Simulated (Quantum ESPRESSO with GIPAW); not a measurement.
# ⁸⁹Y powder pattern of Na₃YCl₆ at rest

Na₃YCl₆, trigonal, space group R3̄ (No. 148). GIPAW with PBEsol, as programmed for Quantum ESPRESSO, gave the shielding tensors, after atoms and cell had been relaxed. The plot shows what the Y site would give in a powder that doesn't spin, from the shielding tensor alone; couplings to other nuclei are left out, and 2.3 ppm of broadening is added. No reference line is used, so all values count from the isotropic shift.

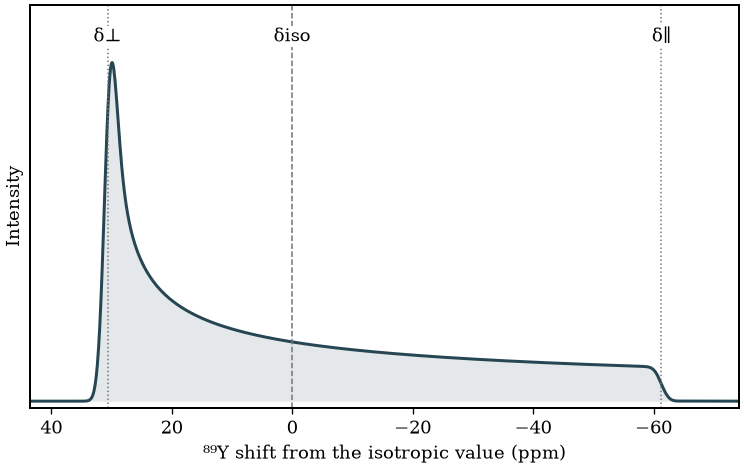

Each Y atom has six Cl at 2.62 Å. Two of the three principal shifts coincide, so the pattern has one high edge at δ⊥ = 30.7 ppm, where the field lies across the unique axis, and runs out at δ∥ = −61.3 ppm, where it lies along it. Far more crystallites have the axis across the field than along it, which is why the edge at δ⊥ is the high one. The span is 92.0 ppm. Fast spinning at the magic angle would gather all this into one line at zero, the mean of the three. NMR of Na₃YCl₆ has been measured on another structure (P2₁/c).

Unless a measurement is named, the values are calculated.

Measured cost of this study's runs, whether or not they are used above (PBEsol, Na3YCl6, 10 atoms, k-mesh 3×3×3, cutoff 75 Ry), all on 4 MPI ranks of AMD EPYC 9R45 (Zen 5), shared host:

| program | run | wall time |
| --- | --- | --- |
| Quantum ESPRESSO | SCF | 55 s |
| Quantum ESPRESSO's gipaw.x | NMR shieldings | 8.4 min |

Each time is that of one step. Some steps read the files of earlier runs, which need not all be listed here.

[This study's Quantum ESPRESSO runs used a patched development version (8.0dev).]
